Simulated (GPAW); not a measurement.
**Optical spectrum of NaH, level by level**

Settings are changed, step by step, from a base run on NaH.

Program: GPAW 26.7.0. Level of theory: DFT, revPBE, plane-wave PAW (GPAW data sets), scalar-relativistic, RPA, optical limit. Results are calculated unless marked as measured.

## (1) The structure

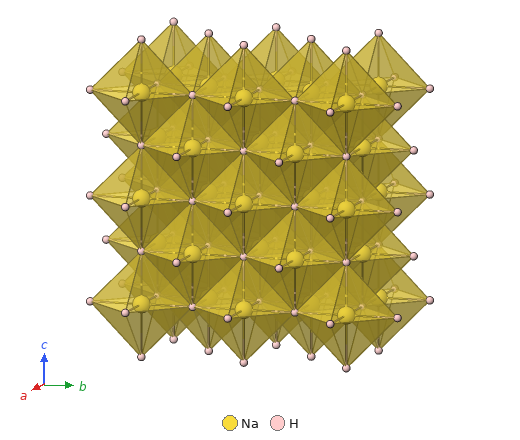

The starting structure, seen slightly off an axis (sodium yellow, hydrogen pink). 1×2×2 cells are drawn. This picture shows the conventional cell, with its axes. Some periodic images of atoms are drawn too.

As a file:

```
Na H
1.0
     0.00000    2.44000    2.44000
     2.44000    0.00000    2.44000
     2.44000    2.44000    0.00000
Na H
1 1
Cartesian
  0.0000 0.0000 0.0000
  2.4400 2.4400 2.4400
```

## (2) Ground state

The self-consistent density comes first; it also tells whether there is a gap, which decides the occupations and the need for a Drude term.

This step: DFT, revPBE, plane-wave PAW (GPAW data sets), scalar-relativistic, ground state (GPAW 26.7.0).

Input file gs.py:

```python
from ase import Atoms
from ase.dft.bandgap import bandgap
from gpaw import GPAW, PW, FermiDirac

atoms = Atoms(['Na', 'H'],
              cell=[[0.000000000000, 2.440000000000, 2.440000000000],
                    [2.440000000000, 0.000000000000, 2.440000000000],
                    [2.440000000000, 2.440000000000, 0.000000000000]],
              scaled_positions=[[0.000000000000, 0.000000000000, 0.000000000000],
                                [0.500000000000, 0.500000000000, 0.500000000000]],
              pbc=[True, True, True])
atoms.calc = GPAW(mode=PW(500), xc='revPBE', kpts={'size': (8, 8, 8), 'gamma': True},
                  occupations=FermiDirac(0.05), maxiter=150, txt='gs.txt')
print('energy (eV)', atoms.get_potential_energy())
print('Fermi level (eV)', atoms.calc.get_fermi_level())
print('valence electrons', atoms.calc.get_number_of_electrons())
print('gap (eV)', bandgap(atoms.calc, output=None)[0])
print('direct gap (eV)', bandgap(atoms.calc, direct=True, output=None)[0])
atoms.calc.write('gs.gpw')
```

Run with:

```bash
$ OMP_NUM_THREADS=1 python gs.py
```

Numbers of over 12 decimals in the logs are rounded to 6 here.

Output:

```text
__  _  _
 | _ |_)|_||  |
 |__||  | ||/\| - 26.7.0

Versions:
  Python: 3.12.14
  ASE:    3.29.0
  Numpy:  2.5.5
  Scipy:  1.18.1
  Libxc:  7.0.0

Input parameters:
  mode=PW(ecut=500.0),
  kpts=MonkhorstPack(size=(8, 8, 8), gamma=True),
  maxiter=150,
  occupations=Occupations(name='fermi-dirac', width=0.05, fixmagmom=False),
  xc=XC(name='revPBE')

Diagonalizing LCAO Hamiltonian
Converting LCAO to pw mode

[...]
|          6 |        15.152 |     0.000 |
|          7 |        15.152 |     0.000 |

Gap: 3.902 eV
Transition (v -> c):
  (s=0, k=16, n=3, [0.50, 0.25, -0.25]) -> (s=0, k=28, n=4, [0.50, 0.50, 0.50])
Direct/indirect transitions are different
Direct gap: 4.717 eV
Transition at: (s=0, k=28, n=3, [0.50, 0.50, 0.50])

--- standard output ---
energy (eV) -4.873316
Fermi level (eV) 0.069409
valence electrons 8.0
gap (eV) 3.902003
direct gap (eV) 4.716647
[key lines of the parts left out:]
Converged in 9 steps
Free energy:      -4.873316
dipole moment: (-4.532920, -4.532920, -4.532920)  # |e|*Ang
```

Elapsed: 5.6 s, on 1 thread of Intel Xeon Platinum 8488C (Sapphire Rapids), shared host; peak memory 0.12 GiB.

Read-outs, printed or worked out from the files:

| Property | Result |
| --- | --- |
| energy | -4.873 eV |
| Fermi energy | 0.06941 eV |
| gap on the k-mesh | 3.902 eV |
| direct gap on the mesh | 4.717 eV |
| electrons | 8 |

There is a gap, 3.90 eV on this mesh (points off the mesh can give less), so no carriers' term is needed.

## (3) Bands for the response

The response needs many more empty bands than the density does.

This step: DFT, revPBE, plane-wave PAW (GPAW data sets), scalar-relativistic, bands at fixed density (GPAW 26.7.0).

Input file nscf.py:

```python
from ase.dft.bandgap import bandgap
from gpaw import GPAW, FermiDirac

calc = GPAW('gs.gpw').fixed_density(kpts={'size': (12, 12, 12), 'gamma': True}, nbands=27, convergence={'bands': 21},
                                    occupations=FermiDirac(0.001), txt='nscf.txt')
print('gap (eV)', bandgap(calc, output=None)[0])
print('direct gap (eV)', bandgap(calc, direct=True, output=None)[0])
print('top band over the Fermi level (eV)', min(calc.get_eigenvalues(kpt=k)[20] for k in range(len(calc.get_ibz_k_points()))) - calc.get_fermi_level())
calc.write('full.gpw', mode='all')
```

Run with:

```bash
$ OMP_NUM_THREADS=1 python nscf.py
```

Output:

```text
Diagonalizing LCAO Hamiltonian
Converting LCAO to pw mode
convergence criteria:
- Maximum integral of absolute [eigenst]ate change: 4e-08 eV^2 / valence electron
maximum number of iterations: 150

SCF iterations
|iter     |      energy | eigst |  dens |
|iter:   1||             | +3.49 |       |
|iter:   2||             | +1.61 |       |
|iter:   3||             | -1.12 |       |
|iter:   4||             | -2.98 |       |
|iter:   5||             | -4.95 |       |
|iter:   6||             | -6.59 |       |
|iter:   7||             | -7.37 |       |
|iter:   8||             | -8.03c|       |
SCF steps: 8
  __  _  _
 | _ |_)|_||  |
 |__||  | ||/\| - 26.7.0

Versions:
  Python: 3.12.14
  ASE:    3.29.0
  Numpy:  2.5.5
  Scipy:  1.18.1
  Libxc:  7.0.0

Input parameters:
  mode=PW(ecut=500.0),
  convergence={'bands': 21},
  gpts=array([18, 18, 18]),
  kpts=MonkhorstPack(size=(12, 12, 12), gamma=True),
  maxiter=150,
  nbands=27,
  occupations=Occupations(name='fermi-dirac', width=0.001, fixmagmom=False),
  parallel={},
  xc=XC(name='revPBE')

--- standard output ---
gap (eV) 3.902003
direct gap (eV) 4.716647
top band over the Fermi level (eV) 33.903547
```

Elapsed: 21 s, on 1 thread; peak memory 0.16 GiB.

## (4) Dielectric function, RPA

Local fields let the induced charge screen the field inside the cell, which as a rule lowers ε, most along directions where the density is uneven.

This step: DFT, revPBE, plane-wave PAW (GPAW data sets), scalar-relativistic, RPA, optical limit (GPAW 26.7.0).

Input file df.py:

```python
from gpaw.response.df import DielectricFunction

df = DielectricFunction('full.gpw', frequencies={'type': 'nonlinear', 'domega0': 0.03, 'omega2': 8},
                        ecut=30,
                        eta=0.1,
                        nbands=21,
                        txt='df.txt')
for direction in ['x']:
    df.get_dielectric_function(xc='RPA', direction=direction, filename=f'df_{direction}.csv')
```

Run with:

```bash
$ OMP_NUM_THREADS=1 python df.py
```

Output:

```text
Using integrator: PointIntegrator
NonLinearFrequencyDescriptor(from 0.000 to 66.562 eV, 500 points)
Nonperiodic BCs:  [False False False]
Using integrator: PointIntegrator
NonLinearFrequencyDescriptor(from 0.000 to 66.562 eV, 500 points)
Nonperiodic BCs:  [False False False]

Calculating chi0 body with:
    Ground state adapter containing:
    Number of spins: 1
    Number of kpoints: 1728
    Number of irreducible kpoints: 72
    Number of completely occupied states: 4
    Number of partially occupied states: 4

    Linear response parametrization:
    q_c: [0.0, 0.0, 0.0]
[...]
Calculating chi0 optical extensions with:
    Ground state adapter containing:
    Number of spins: 1
    Number of kpoints: 1728
    Number of irreducible kpoints: 72
    Number of completely occupied states: 4
    Number of partially occupied states: 4

    Linear response parametrization:
    Number of frequency points: 500
    Planewave cutoff: 30.0
    Number of bands: 21
    Number of planewaves: 15
    Broadening (eta): 0.1
Integrating chi0 head and wings.

Symmetries of q_c:
    Direct symmetries (Uq -> q): 48
    Indirect symmetries (TUq -> q): 0
In total 48 allowed symmetries.

72 groups of equivalent kpoints. 95.833333% reduction.

Integral kind: spectral function wings
```

Elapsed: 5 s, on 1 thread; peak memory 0.18 GiB.

Read-outs, printed or worked out from the files:

```
electronic dielectric constant ε∞, mean over x, y and z (by symmetry where fewer were run) : 2.701
main peak of Im epsilon, first axis                                                        : 5.715 eV
centre of weight of the strongest loss peak in the window                                  : 10.72 eV
```

The Im ε, E ∥ x has structure finer than the step of the table below, so its rows give means over 2 eV, whole bins alone (the curve runs from 0 to 29.9 eV). Peaks (eV: height): 5.7: 8.76, 6.8: 4.21, 7.7: 2.49.

Values under the direct gap are tails of Lorentzian lines. The Im ε, E ∥ x by photon energy; means over each step:

```tsv
photon energy (eV)	Im ε, E ∥ x
2	0.0248
4	0.526
6	4.87
8	1.39
10	0.710
12	0.412
14	0.290
16	0.178
18	0.102
20	0.0773
22	0.122
24	0.0856
26	0.0791
28	0.115
```

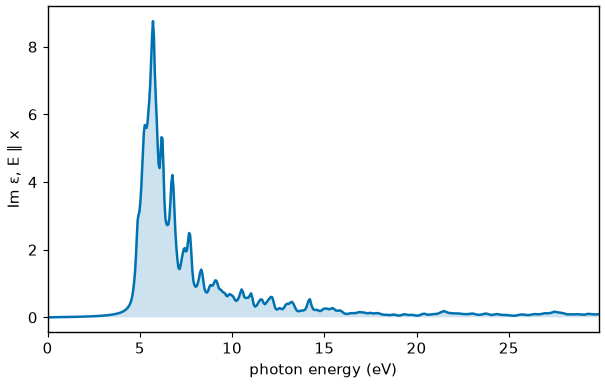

Im ε, E ∥ x against photon energy.

## (5) Bootstrap kernel with scissors of 2 eV

The bootstrap kernel takes its long-range strength from the dielectric function itself, with no typed parameter.

This step: DFT, revPBE, plane-wave PAW (GPAW data sets), scalar-relativistic, linear-response TDDFT with the bootstrap kernel, optical limit (GPAW 26.7.0).

df.py: that of step 4 with these lines changed.

```diff
@@ -6,4 +6,5 @@
                         nbands=21,
+                        eshift=2,
                         txt='df.txt')
 for direction in ['x']:
-    df.get_dielectric_function(xc='RPA', direction=direction, filename=f'df_{direction}.csv')
+    df.get_dielectric_function(xc='Bootstrap', direction=direction, filename=f'df_{direction}.csv')
```

Run with:

```bash
$ OMP_NUM_THREADS=1 python df.py
```

Output:

```text
Using integrator: PointIntegrator
NonLinearFrequencyDescriptor(from 0.000 to 66.562 eV, 500 points)
Nonperiodic BCs:  [False False False]
Using integrator: PointIntegrator
NonLinearFrequencyDescriptor(from 0.000 to 66.562 eV, 500 points)
Nonperiodic BCs:  [False False False]

Calculating chi0 body with:
    Ground state adapter containing:
    Number of spins: 1
    Number of kpoints: 1728
    Number of irreducible kpoints: 72
    Number of completely occupied states: 4
    Number of partially occupied states: 4

    Linear response parametrization:
    q_c: [0.0, 0.0, 0.0]
[...]
Calculating chi0 optical extensions with:
    Ground state adapter containing:
    Number of spins: 1
    Number of kpoints: 1728
    Number of irreducible kpoints: 72
    Number of completely occupied states: 4
    Number of partially occupied states: 4

    Linear response parametrization:
    Number of frequency points: 500
    Planewave cutoff: 30.0
    Number of bands: 21
    Number of planewaves: 15
    Broadening (eta): 0.1
Integrating chi0 head and wings.

Symmetries of q_c:
    Direct symmetries (Uq -> q): 48
    Indirect symmetries (TUq -> q): 0
In total 48 allowed symmetries.

72 groups of equivalent kpoints. 95.833333% reduction.

Integral kind: spectral function wings
```

Wall time 4.9 s (1 thread); peak memory 0.17 GiB.

This step gave:

| Quantity | Value |
| --- | --- |
| electronic dielectric constant ε∞, mean over x, y and z (by symmetry where fewer were run) | 2.952 |
| main peak of Im epsilon, first axis | 6.484 eV |
| centre of weight of the strongest loss peak in the window | 11.90 eV |

The Im ε has structure finer than the step of the table below, so its rows give means over 1 eV, whole bins alone (the curve runs from 0 to 29.9 eV). Peaks (eV: height): base run 5.7: 8.76, 6.8: 4.21, 7.7: 2.49; bootstrap kernel with scissors of 2 eV 6.5: 41.9.

The runs together. Table of Im ε by photon energy; means over each step:

```tsv
photon energy (eV)	base run	bootstrap kernel with scissors of 2 eV
1	0.00942	0.00840
2	0.0231	0.0194
3	0.0525	0.0382
4	0.182	0.0810
5	3.39	0.242
6	5.59	7.02
7	2.48	7.82
8	1.47	1.63
9	0.895	1.10
10	0.634	0.750
11	0.549	0.579
12	0.449	0.449
13	0.338	0.396
14	0.283	0.338
15	0.235	0.268
16	0.159	0.232
17	0.135	0.192
18	0.102	0.125
19	0.0722	0.115
20	0.0736	0.0854
21	0.112	0.0650
22	0.126	0.0694
23	0.0950	0.109
24	0.0903	0.108
25	0.0636	0.0811
26	0.0794	0.0759
27	0.119	0.0535
28	0.117	0.0703
29	0.0901	0.116
```

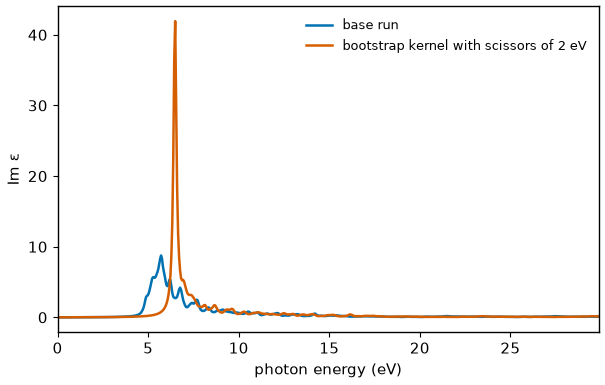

Im ε, plotted against photon energy.

ε∞ goes from 2.70 to 2.95, the main peak, at 5.72 eV before, now lies at 6.48 eV and the centre of weight of the strongest loss peak goes from 10.7 to 11.9 eV, at about the same cost with the bands' step included (this step alone took 4.9 s, against 5 s). Kernel and scissors change together here, so their effects are mixed.

## (6) Local-field cutoff, 100 eV

The size of the dielectric matrix is changed.

This step: DFT, revPBE, plane-wave PAW (GPAW data sets), scalar-relativistic, RPA, optical limit (GPAW 26.7.0).

Input file df.py:

```python
from gpaw.response.df import DielectricFunction

df = DielectricFunction('full.gpw', frequencies={'type': 'nonlinear', 'domega0': 0.03, 'omega2': 8},
                        ecut=100,
                        eta=0.1,
                        nbands=21,
                        txt='df.txt')
for direction in ['x']:
    df.get_dielectric_function(xc='RPA', direction=direction, filename=f'df_{direction}.csv')
```

Run with:

```bash
$ OMP_NUM_THREADS=1 python df.py
```

Output:

```text
Using integrator: PointIntegrator
NonLinearFrequencyDescriptor(from 0.000 to 66.562 eV, 500 points)
Nonperiodic BCs:  [False False False]
Using integrator: PointIntegrator
NonLinearFrequencyDescriptor(from 0.000 to 66.562 eV, 500 points)
Nonperiodic BCs:  [False False False]

Calculating chi0 body with:
    Ground state adapter containing:
    Number of spins: 1
    Number of kpoints: 1728
    Number of irreducible kpoints: 72
    Number of completely occupied states: 4
    Number of partially occupied states: 4

    Linear response parametrization:
    q_c: [0.0, 0.0, 0.0]
[...]
Calculating chi0 optical extensions with:
    Ground state adapter containing:
    Number of spins: 1
    Number of kpoints: 1728
    Number of irreducible kpoints: 72
    Number of completely occupied states: 4
    Number of partially occupied states: 4

    Linear response parametrization:
    Number of frequency points: 500
    Planewave cutoff: 100.0
    Number of bands: 21
    Number of planewaves: 59
    Broadening (eta): 0.1
Integrating chi0 head and wings.

Symmetries of q_c:
    Direct symmetries (Uq -> q): 48
    Indirect symmetries (TUq -> q): 0
In total 48 allowed symmetries.

72 groups of equivalent kpoints. 95.833333% reduction.

Integral kind: spectral function wings
```

Wall time 5.7 s (1 thread); peak memory 0.25 GiB.

Numbers from this step:

```
electronic dielectric constant ε∞, mean over x, y and z (by symmetry where fewer were run) : 2.691
main peak of Im epsilon, first axis                                                        : 5.716 eV
centre of weight of the strongest loss peak in the window                                  : 10.70 eV
```

The Im ε has structure finer than the step of the table below, so its rows give means over 1 eV, whole bins alone (the curve runs from 0 to 29.9 eV). Peaks (eV: height): base run 5.7: 8.76, 6.8: 4.21, 7.7: 2.49; local-field cutoff, 100 eV 5.7: 8.70, 6.8: 4.19, 7.7: 2.49.

The runs together. Table of Im ε by photon energy; means over each step:

```tsv
photon energy (eV)	base run	local-field cutoff, 100 eV
1	0.00942	0.00935
2	0.0231	0.0229
3	0.0525	0.0521
4	0.182	0.180
5	3.39	3.36
6	5.59	5.56
7	2.48	2.47
8	1.47	1.46
9	0.895	0.890
10	0.634	0.629
11	0.549	0.545
12	0.449	0.446
13	0.338	0.335
14	0.283	0.280
15	0.235	0.233
16	0.159	0.159
17	0.135	0.134
18	0.102	0.101
19	0.0722	0.0707
20	0.0736	0.0712
21	0.112	0.106
22	0.126	0.124
23	0.0950	0.0929
24	0.0903	0.0897
25	0.0636	0.0640
26	0.0794	0.0802
27	0.119	0.119
28	0.117	0.118
29	0.0901	0.0886
```

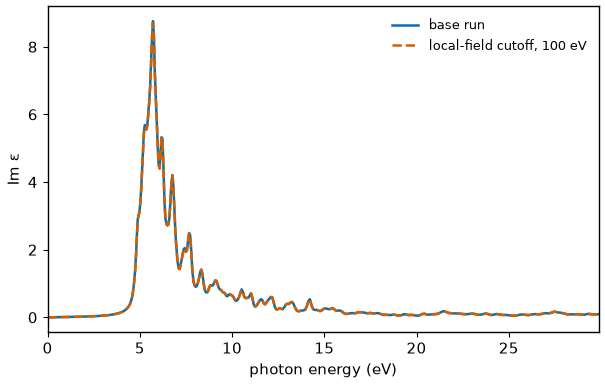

Im ε, plotted against photon energy.

ε∞ goes from 2.70 to 2.69, the main peak stays at 5.72 eV and the centre of weight of the strongest loss peak stays at 10.7 eV, at about the same cost with the bands' step included (this step alone took 5.7 s, against 5 s).

## (7) A changed input

In this try the input is made faulty on purpose, to show what that does.

Input file df.py:

```python
from gpaw.response.df import DielectricFunction

df = DielectricFunction('full.gpw', frequencies={'type': 'nonlinear', 'domega0': 0.03, 'omega2': 8},
                        ecut=30,
                        eta=0.1,
                        nbands=21,
                        txt='df.txt')
for direction in ['w']:
    df.get_dielectric_function(xc='RPA', direction=direction, filename=f'df_{direction}.csv')
```

Run with:

```bash
$ OMP_NUM_THREADS=1 python df.py
```

Output:

```text
Using integrator: PointIntegrator
NonLinearFrequencyDescriptor(from 0.000 to 66.562 eV, 500 points)
Nonperiodic BCs:  [False False False]
Using integrator: PointIntegrator
NonLinearFrequencyDescriptor(from 0.000 to 66.562 eV, 500 points)
Nonperiodic BCs:  [False False False]

Calculating chi0 body with:
    Ground state adapter containing:
    Number of spins: 1
    Number of kpoints: 1728
    Number of irreducible kpoints: 72
    Number of completely occupied states: 4
    Number of partially occupied states: 4

    Linear response parametrization:
    q_c: [0.0, 0.0, 0.0]
    Number of frequency points: 500
    Planewave cutoff: 30.0
    Number of bands: 21
    Number of planewaves: 15
    Broadening (eta): 0.1

Integrating chi0 body.

Symmetries of q_c:
    Direct symmetries (Uq -> q): 48
    Indirect symmetries (TUq -> q): 0
In total 48 allowed symmetries.

72 groups of equivalent kpoints. 95.833333% reduction.

Integral kind: spectral function

Calculating chi0 optical extensions with:
    Ground state adapter containing:
    Number of spins: 1
    Number of kpoints: 1728
    Number of irreducible kpoints: 72
    Number of completely occupied states: 4
    Number of partially occupied states: 4

    Linear response parametrization:
    Number of frequency points: 500
    Planewave cutoff: 30.0
    Number of bands: 21
    Number of planewaves: 15
    Broadening (eta): 0.1
Integrating chi0 head and wings.

Symmetries of q_c:
    Direct symmetries (Uq -> q): 48
    Indirect symmetries (TUq -> q): 0
In total 48 allowed symmetries.

72 groups of equivalent kpoints. 95.833333% reduction.

Integral kind: spectral function wings

--- standard output ---
[traceback left out]
KeyError: 'w'
```

It took 4.9 s on 1 thread; peak memory 0.18 GiB.

The run ended with an error.

The fault put into the input: a direction that is no axis.

The base run's input doesn't have this fault.

[end of part 1 of 2]

[Machine, clock and banner lines and Python warnings are left out of the logs.]

[Logs are printed without paths, hosts, clocks, repeated set-up lines and the standing remarks that a program may print on its own settings, such as how far it seeks lower states.]

[Hosts, paths, dates, database ids (printed as entryN), source tags and the programs' standing remarks are cut or masked in the printed files.]
